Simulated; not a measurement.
# K: a listed cell, distorted in several ways

Computed with an electronic-structure code (DFT PBE, scalar-relativistic, plane waves, PAW, unless a step's input says otherwise).

## (1) The system as given

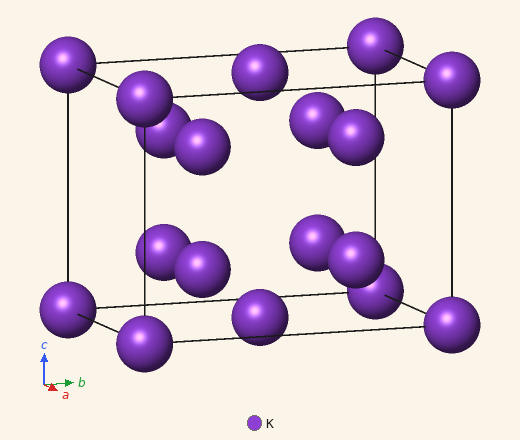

The starting structure, seen slightly off an axis (potassium purple). Atoms on the faces are drawn again on the opposite ones. The cell drawn here is the conventional one, which holds 2 of the cells typed in the input.

Coordinates:

```
CELL_PARAMETERS angstrom
3.70100 -5.52400 0.00000
3.70100 5.52400 0.00000
0.00000 0.00000 8.36700
ATOMIC_POSITIONS crystal
K 0.50000 0.00000 0.25000
K 0.00000 0.50000 0.75000
K 0.00000 0.50000 0.25000
K 0.50000 0.00000 0.75000
K 0.00000 0.00000 0.00000
```

The structure comes from the Crystallography Open Database.

## (2) A single atom displaced

Against the listed cell: atom 1 (K) moved by 0.04 Å.

Contents of input.yaml:

```yaml
crystal:
  lattice:
    - [3.701, -5.524, 0.0]
    - [3.701, 5.524, 0.0]
    - [0.0, 0.0, 8.367]
  atoms:
    - { symbol: K, position: [0.4959268646, 0.0040731354, 0.25] }
    - { symbol: K, position: [0.0, 0.5, 0.75] }
    - { symbol: K, position: [0.0, 0.5, 0.25] }
    - { symbol: K, position: [0.5, 0.0, 0.75] }
    - { symbol: K, position: [0.0, 0.0, 0.0] }
basis:
  ecutwfc: 420
kpoints:
  mp_grid: { grid: [6, 6, 4] }
hamiltonian:
  xc: pbe
scf:
  occupations: { method: gaussian, width: 0.1 }
output:
  forces: true
  stress: true
  eigenvalues: true
```

What time and memory should one allow on 1 thread of an x86-64 CPU, shared host?

About 61 s, with a peak of 0.84 GiB.
